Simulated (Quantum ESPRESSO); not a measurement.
# Bands by layer and vacuum level of bilayer T-PtS2, part 7 of 8

Aim: the bands that angle-resolved photoemission would see on bilayer T-PtS2, and the vacuum level. Spin–orbit coupling is left out of the bands unless a step names it.

Quantum ESPRESSO 7.5; DFT, PBE, plane waves, ultrasoft GBRV pseudopotentials, scalar-relativistic.

So far. Step 2 (The crystal that the slab is cut from: self-consistent …): At this level the gap is 0.84 eV on the k-mesh of the self-consistent run, which can miss the band edges.

## 8. Projected DOS and spectra (continued)

The intensity has structure finer than the step of the table below, so its rows give means over 2 eV, whole bins alone (the curve runs from -16.8 to 1.44 eV). Peaks (eV: height): S K-beta -5.9: 71.9, -1.3: 99.9; S K-beta, E along x -6.0: 82.9, -1.2: 83.1; S K-beta, E along y -6.0: 82.9, -1.2: 83.1; S K-beta, E along z -4.5: 74.1, -1.5: 141; S L2,3 -12.9: 99.6.

Shapes are the site's partial DOS without matrix elements, which overweights lines from ligand s bands. Table of intensity by emission energy less the core level's binding energy, zero at the valence-band maximum; means over each step; values in % of the unpolarised maximum:

| emission energy less the core level's binding energy (eV) | S K-beta | S K-beta, E along x | S K-beta, E along y | S K-beta, E along z | S L2,3 | Pt L-beta5 |
| --- | --- | --- | --- | --- | --- | --- |
| -14 | 1.73 | 1.31 | 1.31 | 2.57 | 41.1 | 13.9 |
| -12 | 1.61 | 1.44 | 1.44 | 1.95 | 37.2 | 19.4 |
| -10 | 2.49 | 2.66 | 2.66 | 2.14 | 2.48 | 28.8 |
| -8 | 11.9 | 13.8 | 13.8 | 8.01 | 1.16 | 50.9 |
| -6 | 61.5 | 68.6 | 68.6 | 47.4 | 4.80 | 83.3 |
| -4 | 54.4 | 54.1 | 54.1 | 54.9 | 5.17 | 98.6 |
| -2 | 79.5 | 66.2 | 66.2 | 106 | 4.79 | 83.6 |
| 0 | 33.9 | 27.0 | 27.0 | 47.7 | 0.846 | 51.0 |

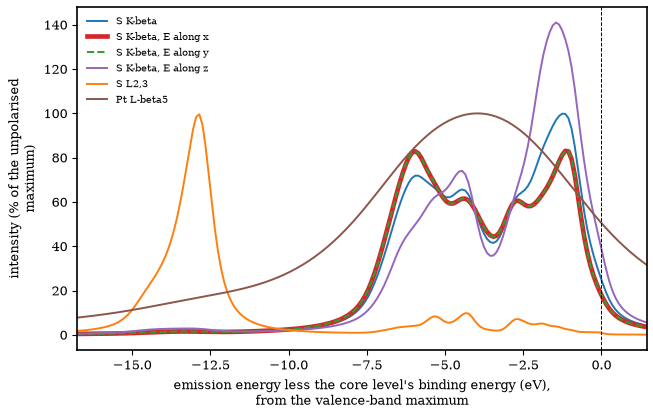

Intensity, plotted against emission energy less the core level's binding energy.

Window up to 5.1 eV. Shell moments, by row:

| element | shell | occupied states an atom | centre of occupied part (eV) | rms width of occupied part (eV) | centre up to the window's top (eV) | rms width up to the window's top (eV) |
| --- | --- | --- | --- | --- | --- | --- |
| S | 3s | 1.578 | -11.83 | 3.353 | -11.03 | 4.583 |
| S | 3p | 4.045 | -3.563 | 2.243 | -2.299 | 3.04 |
| Pt | 6p | 1.349 | -8.751 | 4.968 | -7.709 | 5.782 |
| Pt | 5d | 8.597 | -4.315 | 2.376 | -3.546 | 3.005 |
| Pt | 6s | 0.683 | -7.513 | 4.472 | -5.379 | 6.168 |

Recipe: projected DOS times atomic cross section and asymmetry factor (unpolarised light, 90° from the beam), occupied states only, a Lorentzian width of 0.2 eV growing by 0.05 eV per eV of binding energy, and a resolution of 0.45 eV. Each atom is damped by exp[−depth/(λ cos θ)], θ = 45° from the normal, λ from the universal curve. Curves are cut 10 eV under the photon energy, above any shell that the free atom's threshold puts out of reach, or at the lower edge of the window: 11.2 eV at 21.2 eV, 16.8 eV at 100 eV, 16.8 eV at 400 eV, 16.8 eV at 1486.7 eV and 16.8 eV at 8047.8 eV. Matrix elements of the solid and inelastic losses aren't modelled, nor non-dipole terms, which matter above 3 keV.

Share of each shell in the spectrum's area (%), by photon energy:

| shell | 21.2 eV | 100 eV | 400 eV | 1486.7 eV | 8047.8 eV |
| --- | --- | --- | --- | --- | --- |
| S 3s | 0.0 | 14.6 | 24.7 | 14.1 | 14.7 |
| S 3p | 30.0 | 37.7 | 41.2 | 8.0 | 1.6 |
| Pt 5d | 69.5 | 47.4 | 33.1 | 76.6 | 79.5 |
| Pt 6s | 0.1 | 0.2 | 0.7 | 0.8 | 2.9 |

Cross sections used, in Mb an electron:

| shell | 21.2 eV | 100 eV | 400 eV | 1486.7 eV | 8047.8 eV |
| --- | --- | --- | --- | --- | --- |
| S 3s | - | 0.12 | 0.013 | 9.8e-4 | 1.5e-5 |
| S 3p | 1.1 | 0.13 | 0.0092 | 2.5e-4 | 8.4e-7 |
| Pt 5d | 3.6 | 0.15 | 0.0093 | 0.0022 | 3.4e-5 |
| Pt 6s | 0.067 | 0.0087 | 0.0018 | 2.6e-4 | 1.4e-5 |

## 9. Bands by layer

The bands are solved at chosen points on the fixed potential, and their plane-wave coefficients give each state's share by layer.

The input, bands.in:

```
&control
  calculation = 'bands'
  prefix = 'pes'
  outdir = './tmp'
  pseudo_dir = './pp'
  verbosity = 'high'
/
&system
  ibrav = 0
  nat = 6
  ntyp = 2
  ecutwfc = 40.0
  ecutrho = 200.0
  occupations = 'smearing'
  nbnd = 36
  smearing = 'fd'
  degauss = 0.00147
/
&electrons
  conv_thr = 6e-09
  mixing_beta = 0.3
  electron_maxstep = 120
  mixing_mode = 'local-TF'
  diago_full_acc = .true.
/
ATOMIC_SPECIES
S 32.0600 s_pbe_v1.4.uspp.F.UPF
Pt 195.0840 pt_pbe_v1.4.uspp.F.UPF
CELL_PARAMETERS angstrom
 3.546858360 -0.000000000 0.000000000
 -1.773429180 3.071669450 0.000000000
 0.000000000 0.000000000 22.326415200
ATOMIC_POSITIONS crystal
S 0.333333330 0.666666670 0.667867430
Pt 0.000000000 0.000000000 0.611949390
S 0.666666670 0.333333330 0.557167050
S 0.333333330 0.666666670 0.442832950
Pt 0.000000000 0.000000000 0.388050610
S 0.666666670 0.333333330 0.332132570
K_POINTS crystal
48
 0.33333333 0.33333333 0.00000000 1
 0.31666667 0.31666667 0.00000000 1
 0.30000000 0.30000000 0.00000000 1
 0.28333333 0.28333333 0.00000000 1
 0.26666667 0.26666667 0.00000000 1
 0.25000000 0.25000000 0.00000000 1
 ! [... 40 more points ...]
 0.36666667 0.26666667 0.00000000 1
 0.35000000 0.30000000 0.00000000 1
```

Started as:

```
$ OMP_NUM_THREADS=1 mpirun -n 8 pw.x -nk 8 -in bands.in > bands.out
```

What it wrote:

```text
[banner, memory and clock lines left out]
Program PWSCF v.7.5 starts

          URL

     Atomic positions and unit cell read from directory:
     ./tmp/pes.save/

     Message from routine setup:
     using ibrav=0 with symmetry is DISCOURAGED, use correct ibrav instead

     G-vector sticks info

     bravais-lattice index     =            0
     lattice parameter (alat)  =       6.7026  a.u.
     unit-cell volume          =    1641.4737 (a.u.)^3
     number of atoms/cell      =            6
     number of atomic types    =            2
     number of electrons       =        56.00
     number of Kohn-Sham states=           36
     kinetic-energy cutoff     =      40.0000  Ry
     charge density cutoff     =     200.0000  Ry
     Exchange-correlation=  SLA  PW   PBX  PBC
                           (   1   4   3   4   0   0   0)

     celldm(1)=   6.702591  celldm(2)=   0.000000  celldm(3)=   0.000000
     celldm(4)=   0.000000  celldm(5)=   0.000000  celldm(6)=   0.000000

     crystal axes: (cart. coord. in units of alat)
               a(1) = (   1.000000  -0.000000   0.000000 )
               a(2) = (  -0.500000   0.866025   0.000000 )
               a(3) = (   0.000000   0.000000   6.294702 )

     reciprocal axes: (cart. coord. in units 2 pi/alat)
               b(1) = (  1.000000  0.577350 -0.000000 )
               b(2) = (  0.000000  1.154701 -0.000000 )
               b(3) = ( -0.000000 -0.000000  0.158864 )

     PseudoPot. # 1 for S  read from file:
     ./pp/s_pbe_v1.4.uspp.F.UPF
     Pseudo is Ultrasoft + core correction, Zval =  6.0
     Generated by new atomic code, or converted to UPF format
     Using radial grid of  907 points,  6 beta functions with:
                l(1) =   0
                l(2) =   0
                l(3) =   1
                l(4) =   1
                l(5) =   2
                l(6) =   2
     Q(r) pseudized with  8 coefficients,  rinner =    1.300   1.300   1.300
                                                       1.300   1.300

     PseudoPot. # 2 for Pt read from file:
     ./pp/pt_pbe_v1.4.uspp.F.UPF
     Pseudo is Ultrasoft + core correction, Zval = 16.0
     Generated by new atomic code, or converted to UPF format
     Using radial grid of  985 points,  6 beta functions with:
                l(1) =   0
                l(2) =   0
                l(3) =   1
                l(4) =   1
                l(5) =   2
                l(6) =   2
     Q(r) pseudized with  8 coefficients,  rinner =    1.300   1.300   1.300
                                                       1.300   1.300

     atomic species   valence    mass     pseudopotential
     S                 6.00    32.06000     S ( 1.00)
     Pt               16.00   195.08400     Pt( 1.00)

     12 Sym. Ops., with inversion, found

                                    s                        frac. trans.

      isym =  1     identity

 cryst.   s( 1) = (     1          0          0      )
                  (     0          1          0      )
                  (     0          0          1      )

 cart.    s( 1) = (  1.0000000  0.0000000  0.0000000 )
                  (  0.0000000  1.0000000  0.0000000 )
                  (  0.0000000  0.0000000  1.0000000 )

      isym =  2     180 deg rotation - cart. axis [1,0,0]

 cryst.   s( 2) = (     1          0          0      )
                  (    -1         -1          0      )
                  (     0          0         -1      )

 cart.    s( 2) = (  1.0000000  0.0000000  0.0000000 )
                  (  0.0000000 -1.0000000  0.0000000 )
                  (  0.0000000  0.0000000 -1.0000000 )

      isym =  3     120 deg rotation - cryst. axis [0,0,1]

 cryst.   s( 3) = (     0          1          0      )
                  (    -1         -1          0      )
                  (     0          0          1      )

 cart.    s( 3) = ( -0.5000000 -0.8660254  0.0000000 )
                  (  0.8660254 -0.5000000  0.0000000 )
                  (  0.0000000  0.0000000  1.0000000 )

      isym =  4     120 deg rotation - cryst. axis [0,0,-1]

 cryst.   s( 4) = (    -1         -1          0      )
                  (     1          0          0      )
                  (     0          0          1      )

 cart.    s( 4) = ( -0.5000000  0.8660254  0.0000000 )
                  ( -0.8660254 -0.5000000  0.0000000 )
                  (  0.0000000  0.0000000  1.0000000 )

      isym =  5     180 deg rotation - cryst. axis [0,1,0]

 cryst.   s( 5) = (    -1         -1          0      )
[...]
cart.    s( 5) = ( -0.5000000 -0.8660254  0.0000000 )
[...]
isym =  6     180 deg rotation - cryst. axis [1,1,0]

 cryst.   s( 6) = (     0          1          0      )
[...]
cart.    s( 6) = ( -0.5000000  0.8660254  0.0000000 )
[...]
isym =  7     inversion

 cryst.   s( 7) = (    -1          0          0      )
[...]
cart.    s( 7) = ( -1.0000000  0.0000000  0.0000000 )
[...]
isym =  8     inv. 180 deg rotation - cart. axis [1,0,0]

 cryst.   s( 8) = (    -1          0          0      )
[...]
cart.    s( 8) = ( -1.0000000  0.0000000  0.0000000 )
[...]
isym =  9     inv. 120 deg rotation - cryst. axis [0,0,1]

 cryst.   s( 9) = (     0         -1          0      )
[...]
cart.    s( 9) = (  0.5000000  0.8660254  0.0000000 )
[...]
isym = 10     inv. 120 deg rotation - cryst. axis [0,0,-1]

 cryst.   s(10) = (     1          1          0      )
[...]
cart.    s(10) = (  0.5000000 -0.8660254  0.0000000 )
[...]
isym = 11     inv. 180 deg rotation - cryst. axis [0,1,0]

 cryst.   s(11) = (     1          1          0      )
                  (     0         -1          0      )
                  (     0          0          1      )

 cart.    s(11) = (  0.5000000  0.8660254  0.0000000 )
                  (  0.8660254 -0.5000000  0.0000000 )
                  (  0.0000000  0.0000000  1.0000000 )

      isym = 12     inv. 180 deg rotation - cryst. axis [1,1,0]

 cryst.   s(12) = (     0         -1          0      )
                  (    -1          0          0      )
                  (     0          0          1      )

 cart.    s(12) = (  0.5000000 -0.8660254  0.0000000 )
                  ( -0.8660254 -0.5000000  0.0000000 )
                  (  0.0000000  0.0000000  1.0000000 )

   Cartesian axes

     site n.     atom                  positions (alat units)
         1        S      tau(   1) = (  -0.0000000   0.5773503   4.2040262  )
[...]
k(    5) = (   0.2666667   0.4618802   0.0000000), wk =   0.0416667
        k(    6) = (   0.2500000   0.4330127   0.0000000), wk =   0.0416667
        k(    7) = (   0.2333333   0.4041452   0.0000000), wk =   0.0416667
        k(    8) = (   0.2166667   0.3752777   0.0000000), wk =   0.0416667
        k(    9) = (   0.2000000   0.3464102   0.0000000), wk =   0.0416667
        k(   10) = (   0.1833333   0.3175426   0.0000000), wk =   0.0416667
        k(   11) = (   0.1666667   0.2886751   0.0000000), wk =   0.0416667
        k(   12) = (   0.1500000   0.2598076   0.0000000), wk =   0.0416667
        k(   13) = (   0.1333333   0.2309401   0.0000000), wk =   0.0416667
        k(   14) = (   0.1166667   0.2020726   0.0000000), wk =   0.0416667
        k(   15) = (   0.1000000   0.1732051   0.0000000), wk =   0.0416667
        k(   16) = (   0.0833333   0.1443376   0.0000000), wk =   0.0416667
[...]
cryst. coord.
[...]
k(   41) = (   0.4666667   0.0666667   0.0000000), wk =   0.0416667
        k(   42) = (   0.4500000   0.1000000   0.0000000), wk =   0.0416667
        k(   43) = (   0.4333333   0.1333333   0.0000000), wk =   0.0416667
        k(   44) = (   0.4166667   0.1666667   0.0000000), wk =   0.0416667
        k(   45) = (   0.4000000   0.2000000   0.0000000), wk =   0.0416667
        k(   46) = (   0.3833333   0.2333333   0.0000000), wk =   0.0416667
        k(   47) = (   0.3666667   0.2666667   0.0000000), wk =   0.0416667
        k(   48) = (   0.3500000   0.3000000   0.0000000), wk =   0.0416667

     Dense  grid:    78177 G-vectors     FFT dimensions: (  32,  32, 192)

     Smooth grid:    56239 G-vectors     FFT dimensions: (  27,  27, 180)

     Dynamical RAM for                 wfc:       3.85 MB

     Dynamical RAM for     wfc (w. buffer):       3.85 MB

     Dynamical RAM for           str. fact:       2.39 MB

     Dynamical RAM for           local pot:       0.00 MB

     Dynamical RAM for          nlocal pot:      11.56 MB

     Dynamical RAM for                qrad:       2.27 MB

     Dynamical RAM for          rho,v,vnew:       8.08 MB

     Dynamical RAM for           G-vectors:       4.90 MB

     Dynamical RAM for          h,s,v(r/c):       0.24 MB

     Dynamical RAM for          <psi|beta>:       0.06 MB

     Dynamical RAM for                 psi:       7.70 MB

     Dynamical RAM for                hpsi:       7.70 MB

     Dynamical RAM for                spsi:       7.70 MB

     Dynamical RAM for      wfcinit/wfcrot:       7.73 MB

     Dynamical RAM for           addusdens:      29.37 MB

     The potential is recalculated from file :
     ./tmp/pes.save/charge-density

     negative rho (up, down):  3.444E-01 0.000E+00
     Starting wfcs are   40 randomized atomic wfcs

     Band Structure Calculation
     Davidson diagonalization with overlap

     Computing kpt #:     1  of     6 on this pool

     Computing kpt #:     2  of     6 on this pool

     Computing kpt #:     3  of     6 on this pool

     Computing kpt #:     4  of     6 on this pool

     Computing kpt #:     5  of     6 on this pool

     Computing kpt #:     6  of     6 on this pool

     ethr =  1.07E-11,  avg # of iterations = 64.5

     End of band structure calculation

          k = 0.3333 0.5774 0.0000 (  6999 PWs)   bands (ev):

   -51.8891 -51.8891 -51.8890 -51.8890 -51.7903 -51.7902 -11.2970 -11.2970
   -11.1230 -11.1230  -4.5987  -4.3849  -4.3849  -4.3299  -4.1815  -4.1815
    -2.5747  -2.5747  -2.4794  -2.4794  -1.6560  -1.5334  -1.5277  -1.0681
     0.0514   0.0514   0.3512   0.3512   2.8277   2.8277   3.5626   3.5626
     7.3067   8.2975   9.7940   9.7940

          k = 0.3167 0.5485 0.0000 (  7009 PWs)   bands (ev):

   -51.8901 -51.8901 -51.8879 -51.8879 -51.7903 -51.7903 -11.3236 -11.2796
   -11.1276 -11.1276  -4.6470  -4.5283  -4.3761  -4.2142  -4.1364  -4.1130
    -2.5945  -2.5793  -2.5117  -2.4856  -1.6132  -1.5142  -1.5083  -1.0740
    -0.0159   0.0865   0.2491   0.4665   2.7647   2.9213   3.4750   3.6497
     7.3107   8.2687   9.5678   9.8818

          k = 0.3000 0.5196 0.0000 (  7013 PWs)   bands (ev):

   -51.8908 -51.8908 -51.8868 -51.8868 -51.7903 -51.7903 -11.3633 -11.2712
   -11.1420 -11.1412  -4.7146  -4.6586  -4.3633  -4.1727  -4.0335  -3.9403
    -2.6446  -2.6221  -2.5695  -2.5111  -1.4960  -1.4537  -1.4482  -1.0819
    -0.1012   0.0044   0.2521   0.5842   2.7202   3.0434   3.4015   3.7185
     7.3242   8.2066   9.3075   9.8589

          k = 0.2833 0.4907 0.0000 (  7023 PWs)   bands (ev):

   -51.8913 -51.8913 -51.8857 -51.8857 -51.7904 -51.7904 -11.4205 -11.2829
   -11.1603 -11.1575  -4.7489  -4.7411  -4.3598  -4.1422  -3.9220  -3.7731
    -2.7549  -2.6655  -2.6302  -2.5435  -1.3580  -1.3528  -1.3295  -1.0750
    -0.1898  -0.1448   0.3227   0.6987   2.6937   3.1552   3.3661   3.7556
     7.3481   8.1370   9.0807   9.6070

          k = 0.2667 0.4619 0.0000 (  7003 PWs)   bands (ev):

[...]
7.3816   8.0736   8.9000   9.3266

          k = 0.2500 0.4330 0.0000 (  6987 PWs)   bands (ev):

[...]
7.4235   8.0224   8.7637   9.0563

          k = 0.2333 0.4041 0.0000 (  6975 PWs)   bands (ev):

[...]
7.4736   7.9854   8.6516   8.8048

          k = 0.2167 0.3753 0.0000 (  6987 PWs)   bands (ev):

[...]
7.5332   7.9620   8.5220   8.5733

          k = 0.2000 0.3464 0.0000 (  6993 PWs)   bands (ev):

[...]
7.6036   7.9511   8.3406   8.3576

          k = 0.1833 0.3175 0.0000 (  6999 PWs)   bands (ev):

[...]
7.6795   7.9522   8.1286   8.1514

          k = 0.1667 0.2887 0.0000 (  7005 PWs)   bands (ev):

[...]
7.7105   7.9354   7.9679   7.9818

          k = 0.1500 0.2598 0.0000 (  7021 PWs)   bands (ev):

[...]
7.5717   7.7444   7.9988   8.0072

          k = 0.1333 0.2309 0.0000 (  7021 PWs)   bands (ev):

[...]
7.3729   7.5498   8.0601   8.1117

          k = 0.1167 0.2021 0.0000 (  7011 PWs)   bands (ev):

[...]
7.1792   7.3628   8.1227   8.1250

          k = 0.1000 0.1732 0.0000 (  7019 PWs)   bands (ev):

[...]
7.0010   7.1861   7.9247   8.1002

          k = 0.0833 0.1443 0.0000 (  7015 PWs)   bands (ev):

[...]
6.8406   7.0219   7.7297   7.8333

[...]
k = 0.4667 0.3464 0.0000 (  7038 PWs)   bands (ev):

[...]
6.6839   6.8709   7.6905   8.2628

          k = 0.4500 0.3753 0.0000 (  7038 PWs)   bands (ev):

[...]
6.8532   6.9887   7.9028   8.5513

          k = 0.4333 0.4041 0.0000 (  7022 PWs)   bands (ev):

[...]
7.0771   7.1071   8.1719   8.8923

          k = 0.4167 0.4330 0.0000 (  7034 PWs)   bands (ev):

[...]
7.2051   7.3408   8.4716   9.2479

          k = 0.4000 0.4619 0.0000 (  7030 PWs)   bands (ev):

[...]
7.2706   7.6228   8.7803   9.5840

          k = 0.3833 0.4907 0.0000 (  7034 PWs)   bands (ev):

[...]
7.3027   7.8939   9.0849   9.8300

          k = 0.3667 0.5196 0.0000 (  7035 PWs)   bands (ev):

   -51.8911 -51.8911 -51.8866 -51.8866 -51.7903 -51.7903 -11.3526 -11.2825
   -11.1345 -11.1287  -4.7773  -4.7432  -4.3360  -4.2289  -3.9253  -3.8648
    -2.6776  -2.5537  -2.5516  -2.4954  -1.5360  -1.4783  -1.4715  -1.1082
    -0.0413  -0.0019   0.2333   0.5130   2.7999   2.9958   3.3967   3.7476
     7.3113   8.1172   9.3774   9.7796

          k = 0.3500 0.5485 0.0000 (  7001 PWs)   bands (ev):

   -51.8901 -51.8901 -51.8879 -51.8879 -51.7903 -51.7903 -11.3212 -11.2824
   -11.1268 -11.1255  -4.6579  -4.5539  -4.3586  -4.2406  -4.1079  -4.0950
    -2.6109  -2.5585  -2.5015  -2.4903  -1.6192  -1.5177  -1.5115  -1.0775
     0.0006   0.0717   0.2605   0.4491   2.7829   2.9073   3.4723   3.6555
     7.3091   8.2557   9.6443   9.7455

     XML data file, pseudopotentials, collected wavefunctions

                                        0.00s GPU  (     443 calls)
```

Wall time 68 s (8 MPI ranks of Arm Neoverse N1, shared host); 9 min of CPU time.

(Continued in part 8 of 8.)

[Logs are printed without paths, hosts, clocks, repeated set-up lines and the standing remarks that a program may print on its own settings, such as how far it seeks lower states.]

[Hosts, paths, dates, database ids (printed as entryN), source tags and the programs' standing remarks are cut or masked in the printed files.]

[Maps of the electrostatic potential energy from the unnamed code leave out the sawtooth potential of an applied field or a dipole correction, so their vacuum need not be flat; work functions include it.]
